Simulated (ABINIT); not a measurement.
# A GW chain in ABINIT: GaP (P6_3mc), part 3 of 3

Aim: the G0W0 gap of GaP (P6_3mc) on LDA, step by step.

ABINIT 10.8.3; LDA and many-body steps on it, plane waves. Known limits of the many-body steps: not at the basis limit; no spin-orbit coupling; coarse k mesh.

So far. Step 3 (Bands along the symmetry lines): The gap is 1.189 eV, as in the run before at this level. Step 4 (Empty states on the mesh, 3×3×2 mesh, 136 bands): On this mesh the gap is 1.189 eV.

### 5. Screening, 3×3×2 mesh, 124 bands, screening to 130.6 eV

The RPA dielectric matrix is built and inverted for each q.

This step: RPA screening on LDA, plane waves, norm-conserving pseudopotentials.

File run.abi:

```
acell 3*1.0 Angstrom
rprim 
  3.841718884622 -0.000000000005 0.000000000000
  -1.920859442307 3.327026148284 0.000000000000
  0.000000000000 0.000000000000 6.332932730000
ntypat 2
znucl 31 15
natom 4
typat 1 1 2 2
xred 
  0.666666666667 0.333333333333 0.500054490000
  0.333333333333 0.666666666667 0.000054490000
  0.666666666667 0.333333333333 0.873945510000
  0.333333333333 0.666666666667 0.373945510000
pp_dirpath "pseudos"
pseudos "Ga.upf, P.upf"
ecut 45
ngkpt 3 3 2
nshiftk 1
shiftk 0 0 0
kptopt 1
chksymbreak 0
istwfk *1
occopt 1
irdwfk 1
optdriver 3
nband 124
ecuteps 4.8
inclvkb 2
awtr 1
symchi 1
indata_prefix "in"
outdata_prefix "out"
tmpdata_prefix "tmp"
```

Started as:

```bash
$ OMP_NUM_THREADS=1 mpirun -n 4 abinit run.abi > log
```

Numbers of over 12 decimals in the logs are rounded to 6 here.

The log of the run:

```text
.Version 10.8.3 of ABINIT. v10.8.2 released Aug 2026.

 Symmetries : space group P6_3 m c (#186); Bravais hP (primitive hexag.)
[... echo of the input left out ...]
== DATASET  1 ==================================================================
-   mpi_nproc: 4, omp_nthreads: 1 (-1 if OMP is not activated)

--- !DatasetInfo
iteration_state: {dtset: 1, }
dimensions: {natom: 4, nkpt: 6, mband: 124, nsppol: 1, nspinor: 1, nspden: 1, mpw: 7893, }
cutoff_energies: {ecut:  45.0, pawecutdg:  -1.0, }
electrons: {nelect:   5.20000000E+01, charge:   0.00000000E+00, occopt:   1.00000000E+00, tsmear:   1.00000000E-02, }

 SCREENING: Calculation of the susceptibility and dielectric matrices

 Based on a program developped by R.W. Godby, V. Olevano, G. Onida, and L. Reining.
 Incorporated in ABINIT by V. Olevano, G.-M. Rignanese, and M. Torrent.
.Using double precision arithmetic ; gwpc =  8

[... cell and pseudopotentials left out ...]
--------------------------------------------------------------------------------

 ==== K-mesh for the wavefunctions ====
 Number of points in the irreducible wedge :     6
[... list of points left out ...]
 Together with 12 symmetry operations and time-reversal symmetry
 yields    18 points in the full Brillouin Zone.

 ==== Q-mesh for the screening function ====
 Number of points in the irreducible wedge :     6
[... list of points left out ...]
 Together with 12 symmetry operations and time-reversal symmetry
 yields    18 points in the full Brillouin Zone.

 setmesh: FFT mesh size selected  =    25x   25x   48
          total number of points  =        30000

 vcoul_init : cutoff-mode = AUXILIARY_FUNCTION
 q-points for optical limit:   1
     1)      0.000010    0.000020    0.000030

- screening: taking advantage of time-reversal symmetry
- Maximum band index for partially occupied states nbvw = 26
- Remaining bands to be divided among processors   nbcw = 98
- Number of bands treated by each node ~24

 Number of electrons calculated from density =   52.0000; Expected =   52.0000
 average of density, n =  0.095196
 r_s =    1.3586
 omega_plasma =   29.7622 [eV]

 calculating chi0 at frequencies [eV] :
  1    0.000000E+00    0.000000E+00
  2    0.000000E+00    2.976224E+01

--------------------------------------------------------------------------------
  q-point number  1        q = ( 0.000000, 0.000000, 0.000000) [r.l.u.]
--------------------------------------------------------------------------------
[... chi0 elements left out ...]
 For q-point:  0.000010 0.000020 0.000030
  dielectric constant =  21.6190
  dielectric constant without local fields =  23.6189

  Average fulfillment of the sum rule on Im[epsilon] for q-point    1 :     36.32  [%]
[... wings left out ...]
  q-point number  2        q = ( 0.333333, 0.000000, 0.000000) [r.l.u.]
--------------------------------------------------------------------------------
[... chi0 elements left out ...]
  Average fulfillment of the sum rule on Im[epsilon] for q-point    2 :     38.53  [%]

 [... 4 further q-points ...]
```

Wall time 73 s (4 MPI ranks of Intel Xeon 6975P-C (Granite Rapids), shared host); peak memory 1.2 GiB.

This step gave:

* ε∞ with local fields, on this mesh, along the program's q direction: 21.62
* the same without local fields: 23.62
* plasma frequency: 29.76 eV
* plane waves in the screening matrix: 287

Local fields lower ε∞ by 8 %. On a Γ-centred mesh this coarse the value itself is usually too large, while a short band sum pulls it down.

### 6. Self-energy, 3×3×2 mesh, 124 bands, screening to 130.6 eV

The self-energy is evaluated for the states that the input lists, and the levels follow from it, in one-shot runs by the linearised quasiparticle equation.

This step: G0W0 on LDA, plane waves, norm-conserving pseudopotentials.

Edit run.abi of step 5 so:

```diff
@@ -25,8 +25,15 @@
 irdwfk 1
-optdriver 3
+optdriver 4
 nband 124
+gwcalctyp 0
+ecutsigx 45
+symsigma 1
+nkptgw 1
+kptgw 
+  0.0000000000 0.0000000000 0.0000000000
+bdgw 
+  25 28
 ecuteps 4.8
-inclvkb 2
-awtr 1
-symchi 1
+irdscr 1
+ppmodel 1
 indata_prefix "in"
```

The log of the run:

```text
.Version 10.8.3 of ABINIT. v10.8.2 released Aug 2026.

 Symmetries : space group P6_3 m c (#186); Bravais hP (primitive hexag.)
[... echo of the input left out ...]
== DATASET  1 ==================================================================
-   mpi_nproc: 4, omp_nthreads: 1 (-1 if OMP is not activated)

--- !DatasetInfo
iteration_state: {dtset: 1, }
dimensions: {natom: 4, nkpt: 6, mband: 124, nsppol: 1, nspinor: 1, nspden: 1, mpw: 7893, }
cutoff_energies: {ecut:  45.0, pawecutdg:  -1.0, }
electrons: {nelect:   5.20000000E+01, charge:   0.00000000E+00, occopt:   1.00000000E+00, tsmear:   1.00000000E-02, }

 SIGMA: Calculation of the GW corrections

 Based on a program developped by R.W. Godby, V. Olevano, G. Onida, and L. Reining.
 Incorporated in ABINIT by V. Olevano, G.-M. Rignanese, and M. Torrent.
.Using double precision arithmetic ; gwpc =  8

[... cell and pseudopotentials left out ...]
--------------------------------------------------------------------------------

 ==== K-mesh for the wavefunctions ====
 Number of points in the irreducible wedge :     6
[... list of points left out ...]
 Together with 12 symmetry operations and time-reversal symmetry
 yields    18 points in the full Brillouin Zone.

 ==== Q-mesh for screening function ====
 Number of points in the irreducible wedge :     6
[... list of points left out ...]
 Together with 12 symmetry operations and time-reversal symmetry
 yields    18 points in the full Brillouin Zone.

 vcoul_init : cutoff-mode = AUXILIARY_FUNCTION
 q-points for optical limit:   1
     1)      0.000010    0.000020    0.000030
 setmesh: FFT mesh size selected  =    45x   45x   80
          total number of points  =       162000

 Number of electrons calculated from density =   52.0000; Expected =   52.0000
 average of density, n =  0.095196
 r_s =    1.3586
 omega_plasma =   29.7622 [eV]

 === KS Band Gaps ===
  >>>> For spin  1
   Minimum direct gap =   1.1884 [eV], located at k-point      :   0.0000  0.0000  0.0000
   Fundamental gap    =   1.1884 [eV], Top of valence bands at :   0.0000  0.0000  0.0000
                                       Bottom of conduction at :   0.0000  0.0000  0.0000
 SIGMA fundamental parameters:
 PLASMON POLE MODEL  1
 number of plane-waves for SigmaX                 7825
 number of plane-waves for SigmaC and W            287
 number of plane-waves for wavefunctions          7825
 number of bands                                   124
 number of independent spin polarizations            1
 number of spinorial components                      1
 number of k-points in IBZ                           6
 number of q-points in IBZ                           6
 number of symmetry operations                      12
 number of k-points in BZ                           18
 number of q-points in BZ                           18
 number of frequencies for dSigma/dE                 9
 frequency step for dSigma/dE [eV]                0.25
 number of omega for Sigma on real axis              0
 max omega for Sigma on real axis  [eV]           0.00
 zcut for avoiding poles [eV]                     0.10

 EPSILON^-1 parameters (SCR file):
 dimension of the eps^-1 matrix on file            287
 dimension of the eps^-1 matrix used               287
 number of plane-waves for wavefunctions          7825
 number of bands                                   124
 number of q-points in IBZ                           6
 number of frequencies                               2
 number of real frequencies                          1
 number of imag frequencies                          1

 matrix elements of self-energy operator (all in [eV])

 Perturbative Calculation

--- !SelfEnergy_ee
iteration_state: {dtset: 1, }
kpoint     : [   0.000,    0.000,    0.000, ]
spin       : 1
KS_gap     :    1.188
QP_gap     :    2.196
Delta_QP_KS:    1.008
data: !SigmaeeData |
     Band     E0 <VxcDFT>   SigX SigC(E0)      Z dSigC/dE  Sig(E)    E-E0       E
       25   5.178 -13.249 -15.208   1.527   0.782  -0.279 -13.587  -0.337   4.841
       26   5.178 -13.249 -15.208   1.527   0.782  -0.279 -13.587  -0.337   4.841
       27   6.366 -12.238  -7.446  -3.951   0.798  -0.254 -11.567   0.671   7.037
       28   6.783 -13.132  -8.164  -4.020   0.790  -0.266 -12.383   0.748   7.532

== END DATASET(S) ==============================================================
================================================================================

 -outvars: echo values of variables after computation  --------
           etotal      0.0000000000E+00
            nband         124
             nkpt           6
          spgroup         186
 [... the other variables as echoed above ...]

 Calculation completed.
```

The job ended after 8.8 s (4 MPI ranks; peak memory 0.93 GiB; 34 s of CPU time).

Numbers from this step:

```
G0W0 gap on the points computed              : 2.196 eV
starting gap on the mesh                     : 1.189 eV
k of the valence top                         : 0, 0, 0
k of the conduction bottom                   : 0, 0, 0
Z at the valence top                         : 0.782
Z at the conduction bottom                   : 0.798
least direct G0W0 gap on the computed points : 2.196 eV
```

The gap on the mesh goes from 1.19 eV to 2.20 eV, a correction of +1.01 eV.

Limits: finite bands, cutoff and mesh; no spin-orbit coupling; coarse k mesh. v1 is the top filled band, c1 the lowest empty one. The levels before and after the correction (eV, zero at the valence-band top of each column):

```csv
,conduction bottom,valence top
Kohn-Sham,1.19,0.00
G0W0,2.20,0.00
```

```csv
,level,energy (eV)
Kohn-Sham,Γ v2-v1,0.000
Kohn-Sham,Γ c1,1.189
Kohn-Sham,Γ c2,1.605
G0W0,Γ v2-v1,0.000
G0W0,Γ c1,2.196
G0W0,Γ c2,2.691
```

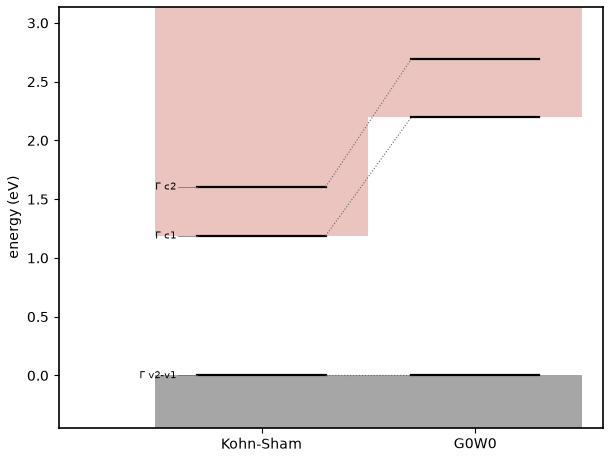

Levels before and after the correction. Shaded: valence and conduction bands.

### 7. Where the time went

Times are wall times on 4 MPI ranks of Intel Xeon 6975P-C (Granite Rapids), shared host, good to a factor of about two.

```csv
step,time,share,memory (GiB)
ground state,1.9 min,23 %,0.48
bands along the symmetry lines,2.6 min,32 %,0.63
empty states on the mesh,2.2 min,27 %,0.45
screening,73 s,15 %,1.2
self-energy,8.8 s,2 %,0.93
```

### 8. Outcome

| Quantity | Value |
| --- | --- |
| LDA gap | 1.19 eV, direct |
| G0W0 gap on the mesh | 2.20 eV |
| GW settings | 3×3×2 mesh, 124 bands, screening to 130.6 eV, Godby-Needs plasmon pole |
| known limits | not at the basis limit; no spin-orbit coupling; coarse k mesh |

In words: G0W0 moves the gap on the mesh from 1.19 eV to 2.20 eV (+1.01 eV), with Z of 0.78 and 0.80 at the edges. Local fields lower the RPA ε∞ on this mesh from 23.62 to 21.62; a Γ-centred mesh this coarse tends to raise both, most where the direct gap is narrow, while a short band sum lowers them. Only 1 of the mesh's irreducible points was corrected, so a valley elsewhere could overtake. Bands and cutoff are finite, so the gap is not at the basis limit. The miss can reach some tenths of an eV and take either sign; the mesh is an error of its own. In the G0W0 run levels were corrected at 1 k point alone, so a gap called «on the mesh» is the least over those, and an edge elsewhere would be missed. The 3×3×2 mesh is coarse for this cell, which bears on the long-range parts of exchange and screening. The many-body steps are scalar-relativistic: spin-orbit coupling is not in them.

[Paths, hosts, dates, memory and timing lines, banners, echoed tables and standing remarks are left out of the program output.]

[Logs are printed without paths, hosts, clocks, repeated set-up lines and the standing remarks that a program may print on its own settings, such as how far it seeks lower states.]

[Runs of the session that timed out or met a known fault of the program may be left out.]

[Hosts, paths, dates, database ids (printed as entryN), source tags and the programs' standing remarks are cut or masked in the printed files.]

[G0W0 gaps are taken among the corrected bands and points alone; a level outside them can change the order at an edge.]

[Where the unnamed code stands beside ABINIT at settings called matched, ABINIT's density can come from a denser mesh and the files from another edition; pairs whose starting gaps differed by over 0.03 eV were left out, so agreement reads better than it is.]
